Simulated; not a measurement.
Ta$_{4}$H: single-point calculation

Ta$_{4}$H (slab, 5 atoms in the cell), computed with DFT, PBEsol, plane waves, PAW, no spin polarisation.

The structure derives from an entry of the Crystallography Open Database. Figures and captions count atoms from 1; the log counts them from 0 in places.

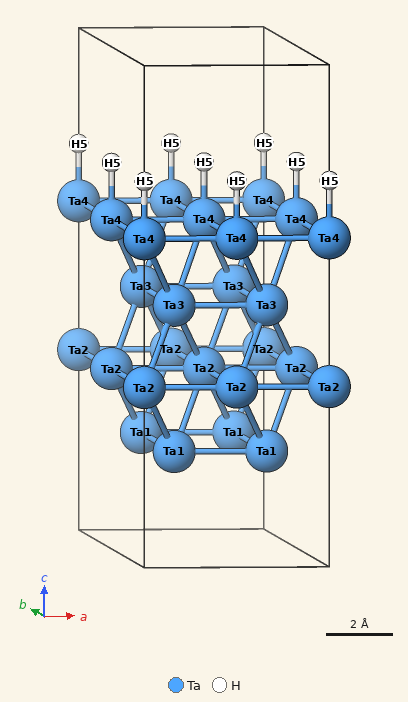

Figure 1. The structure (ball-and-stick view of the 2 × 2 repeat of the cell, with the vacuum cut short, seen slightly off an axis; atoms are numbered from 1 in the order of the input). An atom can appear more than once, as a periodic image. Near neighbours in the periodic cell (some may lie outside the picture): Ta has 6 Ta at 2.84 Å; Ta has 8 Ta at 2.81 to 2.91 Å; Ta has 1 H at 1.80 Å and 6 Ta at 2.84 to 2.91 Å; H has 1 Ta at 1.80 Å.

**The input**
```yaml
crystal:
  lattice:
    - [2.8410132459, 0.0, 0.0]
    - [-0.9470044153, 2.6785329755, 0.0]
    - [0.0, 0.0, 25.9590328048]
  atoms:
    - { symbol: Ta, position: [0.5, 0.5, 0.3274390099] }
    - { symbol: Ta, position: [0.0, 0.0, 0.416798179] }
    - { symbol: Ta, position: [0.5, 0.5, 0.5047030271] }
    - { symbol: Ta, position: [0.0, 0.0, 0.5972288292] }
    - { symbol: H, position: [0.0, 0.0, 0.6666980714] }
basis:
  ecutwfc: 420
kpoints:
  mp_grid: { grid: [11, 11, 1] }
hamiltonian:
  xc: pbesol
scf:
  occupations: { method: gaussian, width: 0.1 }
  convergence: { dr2_threshold: 1.0e-06 }
output:
  forces: true
  eigenvalues: true
efield:
  axis: 3
  dipole_correction: true
  ramp_width: 0.04
```

Command:
```bash
dft run input.yaml --threads 2 --pin off --max-ram 5120MiB --backend cpu --events-out ev --progress --plain --runs-dir out
```

**The program's output**
```
Warning: scf.convergence.dr2_threshold = 1e-6 eV is looser than this run's default, which is 1e-7 eV or tighter. The error in the forces grows as the threshold's square root, so leave the key out unless less accurate forces are enough
Engine: dft, x86_64-unknown-linux-gnu
Pseudopotentials: kind: paw
Pseudopotential: Ta, paw, valence charge 13, recommended cutoff 420 eV (normal), Ta.paw
Pseudopotential: H, paw, valence charge 1, recommended cutoff 420 eV (normal), H.paw
Functional definition: PBEsol
  exchange = pbesol_x
  correlation = pbesol_c
Crystal: 5 atoms, lattice volume = 197.542 Å³
Basis set: ecut = 420 eV, 3881 PW (Γ), exchange–correlation on 40×40×360 points (8 copies of the dense FFT grid, shifted against one another)
Bands: 32, of which v1, the nominal top of the filled ones, is band 27 counted from 1 (26 counted from 0)
Symmetry: 4 space group operations
Space group: Cmm2 (ITA 35), of the structure as read, at distance tolerance 5.8e-5 Å
k-points: 36 of 121
Non-local potential: Ta, projectors of the file, l = 0: 3, l = 1: 2, l = 2: 2, l = 3: 1
Non-local potential: H, projectors of the file, l = 0: 2, l = 1: 1
PAW form: soft (Blöchl's): semilocal exchange-correlation on the pseudo side does not see the compensation charge
PAW frozen core: Ta, regenerated for the run's functional, and the local potential with it (the file was generated under x = pbe(κ = 0.804, μ = 0.2195149727645171), c = pbe(β = 0.06672455060314922))
PAW one-centre angular grid: Ta, 590 points (default); XC on 64 Gauss nodes
PAW one-centre angular grid: H, 110 points (default); XC on 64 Gauss nodes
Initial density: superposition of atomic densities (neutral atoms: chi_scale 0, normalization atom), corrected by the library's trained network
Initial wavefunctions: pseudopotential atomic-orbital guess
Functional: x = pbesol(κ = 0.804, μ = 0.12345679012345678), c = pbesol(β = 0.046)
SCF iter   1: F=—  HF=-39238.854452 eV  |F-HF|=—  |Δ(HF+E_count)|=         —  Δρ=8.15e-3  dr2=6.28e0  ethr=1.77e-3  p=-0.038 e·Å  D=-3.50e-2 V/Å  ΔV_dip=0.91 eV  dr2_dipole=3.02e0  V_vac-E_F(+/−)=6.25/5.34 eV  ⟨swp⟩=7.9  Hψ=5773  notcnv=0
efield: sawtooth ramp at fractional position 0.9771 (placed from the atoms, in the widest stretch of the axis that holds none; the zero of the levels goes with the place), width 0.0400; the density the first Hamiltonian is built on has a dipole p = -0.038 e·Å; the dipole correction subtracts the counter field D = -3.50e-2 V/Å, which shifts the + side's vacuum level by +0.91 eV against the − side's; the planar-averaged density in the ramp window peaks in size at 1.4e-5 e/Å³
preconditioner: auto → LDOS  [metal: Δε(μ)=0.020 eV  Ē_g=3.835 eV  σ=0.100 eV  W_gap=0.11  n_scr=18 (ndim 8)  ℏωp=12.1 eV  f_vac=0.542  D(μ)=4.38/eV (n_scr^D=16)  β→1.0]
SCF iter   2: F=—  HF=-39238.764898 eV  |F-HF|=—  |Δ(HF+E_count)|=   8.96e-2  Δρ=1.91e-3  dr2=2.29e-2  ethr=1.77e-3  p=-0.064 e·Å  D=-5.88e-2 V/Å  ΔV_dip=1.53 eV  dr2_dipole=4.55e-3  V_vac-E_F(+/−)=6.54/5.02 eV  ⟨swp⟩=1.3  Hψ=1450  notcnv=0  defer=7
SCF iter   3: F=—  HF=-39238.764167 eV  |F-HF|=—  |Δ(HF+E_count)|=   7.31e-4  Δρ=6.96e-4  dr2=3.98e-3  ethr=4.32e-5  p=-0.068 e·Å  D=-6.26e-2 V/Å  ΔV_dip=1.63 eV  dr2_dipole=1.63e-3  V_vac-E_F(+/−)=6.58/4.96 eV  ⟨swp⟩=2.7  Hψ=2010  notcnv=0  defer=16
SCF iter   4: F=—  HF=-39238.763890 eV  |F-HF|=—  |Δ(HF+E_count)|=   2.77e-4  Δρ=1.85e-4  dr2=1.96e-4  ethr=7.51e-6  p=-0.069 e·Å  D=-6.33e-2 V/Å  ΔV_dip=1.64 eV  dr2_dipole=2.42e-5  V_vac-E_F(+/−)=6.58/4.94 eV  ⟨swp⟩=2.5  Hψ=1838  notcnv=0  defer=16
SCF iter   5: F=—  HF=-39238.763926 eV  |F-HF|=—  |Δ(HF+E_count)|=   3.62e-5  Δρ=5.57e-5  dr2=1.77e-5  ethr=3.69e-7  p=-0.069 e·Å  D=-6.35e-2 V/Å  ΔV_dip=1.65 eV  dr2_dipole=5.10e-10  V_vac-E_F(+/−)=6.58/4.93 eV  ⟨swp⟩=3.1  Hψ=2096  notcnv=0  defer=16
SCF iter   6: F=-39238.763927 eV  HF=-39238.763926 eV  |F-HF|=4.41e-7  |Δ(HF+E_count)|=   6.40e-7  Δρ=1.64e-5  dr2=8.15e-7  ethr=1.89e-9  p=-0.069 e·Å  D=-6.36e-2 V/Å  ΔV_dip=1.65 eV  dr2_dipole=3.45e-8  V_vac-E_F(+/−)=6.58/4.93 eV  ⟨swp⟩=10.9  Hψ=6745  notcnv=0
SCF 1 converged in 6 iterations: F = -39238.763927 eV  dr2 = 8.15e-7
  greatest PAW one-centre occupation: 1.000 electrons in one spin orbital (limit 2), on the Ta atom at site 3 (counted from 0), in its partial waves of l = 0
SCF converged after 6 iterations
Free energy (F): -39238.763927 eV
Harris-Foulkes:  -39238.763926 eV  (|F-HF|=4.41e-7)
Internal energy: -39238.739811 eV  (E = F + TS)
E sigma→0 (E₀):  -39238.751869 eV
Entropy (-TS):   -0.024115 eV (-4.823 meV/atom)
Fermi energy:    3.274114 eV
Dipole field:    D = -0.063898 V/Å  (p = -0.069757 e·Å, saw-weighted, corrected)
Work function:   Φ+ = 6.5826 eV   Φ− = 4.9238 eV
Levels:          The Fermi level and band energies are counted from a zero that moves with the ramp; work functions are not
--- Per-component energies (eV) ---
  E_band       = -1216.082069
  E_kinetic    = 1472.617545
  E_local      = -61054.808669  (includes V_loc(G=0)·N_el)
  E_nonlocal   = 72.328493
  E_hartree    = 29789.413696
  E_xc         = -872.870339
  E_vxc        = -821.650555  (∫ρ·V_xc dr)
  E_paw        = -33090.263464  (= ΣΔE_a)
  E_vpaw       = -460.603412  (= ΣTr[D̂ρ^β])
  E_aug_tail   = -0.000501  (compensation charges beyond the density's cutoff)
  E_efield     = 0.002229  (sawtooth field / dipole correction)
  E_vefield    = -2.778473  (∫n·V_field dr)
  E_ewald      = 24443.986614
  E_core_change = 0.854586  (= ΣΔE_core)
  E_smearing   = -0.024115  (= −TS)
  E_closure    = -0.000000  (closes the sum)
  Σ components = -39238.763927   (vs F -39238.763927, Δ=0.00e0)
--- Forces (eV/Å), atoms counted from 1 ---
  atom   1  Ta    -0.00000000     0.00000000     0.38586446
  atom   2  Ta     0.00000000     0.00000000    -0.38466863
  atom   3  Ta     0.00000000     0.00000000    -0.00317473
  atom   4  Ta     0.00000000     0.00000000     0.00117038
  atom   5  H      0.00000000     0.00000000     0.00007253
  max |Σ_I F_I| component: 7.36e-4 eV/Å
--- Band table (eV; the first three rows and the last of 36) ---
  k-point 0: bands = ["-64.1572", "-64.0395", "-63.7522", "-63.6691", "-30.9956", "-30.7547", "-30.3824", "-30.2987", "-30.2488", "-30.0605", "-30.0079", "-29.9780", "-29.8870", "-29.7457", "-29.6943", "-29.6888", "-4.3144", "-3.2062", "-1.9159", "-1.2788", "0.1232", "1.7660", "2.2352", "2.8431", "2.9117", "3.3348", "3.6352", "3.8224", "4.3518", "4.4215", "5.8655", "6.4990"]
  k-point 1: bands = ["-64.1520", "-64.0343", "-63.7461", "-63.6654", "-30.9748", "-30.7466", "-30.4177", "-30.3285", "-30.2718", "-30.0991", "-30.0507", "-30.0279", "-29.8677", "-29.7940", "-29.7324", "-29.7135", "-4.0441", "-2.9562", "-1.6525", "-0.9970", "0.2301", "1.8156", "2.2684", "2.8240", "2.8959", "3.1109", "3.5664", "3.8752", "3.9990", "4.4488", "5.9099", "6.3284"]
  k-point 2: bands = ["-64.1383", "-64.0205", "-63.7295", "-63.6559", "-30.9219", "-30.7317", "-30.5374", "-30.4676", "-30.3493", "-30.1778", "-30.1414", "-30.0953", "-29.9577", "-29.8690", "-29.7887", "-29.7274", "-3.2998", "-2.3063", "-1.0111", "-0.2764", "0.5165", "1.8673", "2.2997", "2.6201", "2.6993", "2.9054", "3.1835", "3.3149", "4.0444", "4.6398", "6.1144", "6.2857"]
  k-point 35: bands = ["-64.0494", "-63.9310", "-63.6372", "-63.5691", "-31.1186", "-31.0615", "-30.8167", "-30.7325", "-30.7041", "-30.6807", "-30.6179", "-30.4976", "-30.4140", "-30.2238", "-30.1544", "-29.8448", "-0.8662", "-0.3731", "-0.2545", "-0.0334", "0.1788", "0.8369", "2.1376", "2.1542", "2.5487", "3.6520", "4.7490", "5.3699", "5.6800", "5.6901", "6.2875", "7.1219"]
```

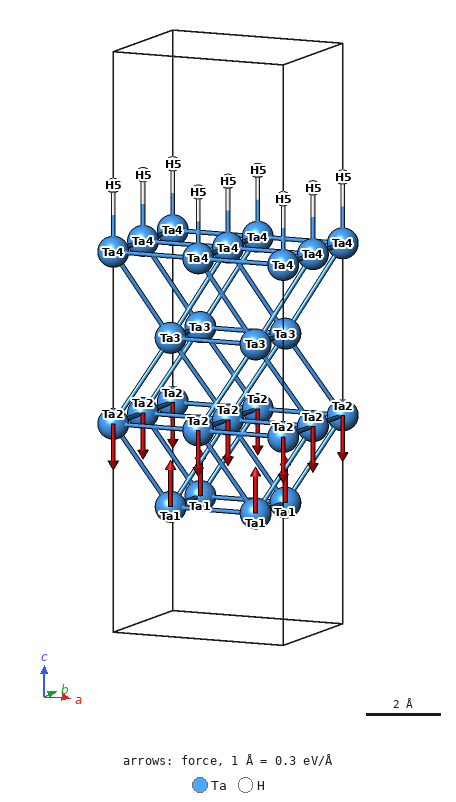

Figure 2. Forces on the atoms as red arrows (ball-and-stick view of the 2 × 2 repeat of the cell, with the vacuum cut short, seen slightly off an axis; atoms are numbered from 1 in the order of the input); the smallest are left out. The largest act on Ta1, Ta2 (0.39 eV/Å). The geometry is not a stationary point of this energy.

**Key numbers**

- outcome: converged
- electrons treated: 53
- free energy: −39238.7639 eV
- Fermi energy: 3.274 eV
- gap on the k-point mesh: none (metallic)
- largest force (length of the vector): 0.386 eV/Å
- hardware: 2 threads of Intel Xeon (Sapphire Rapids), 16 GiB of memory available, shared host
- wall time: 7.1 s (CPU time 14 s)
- peak memory: 0.51 GiB

**Remarks**

Settings chosen away from the usual ones: scf.convergence.dr2_threshold set to 1e-06. Warnings of the run: the SCF threshold is loose for the printed forces. Spin–orbit coupling is left out, which matters for Ta.
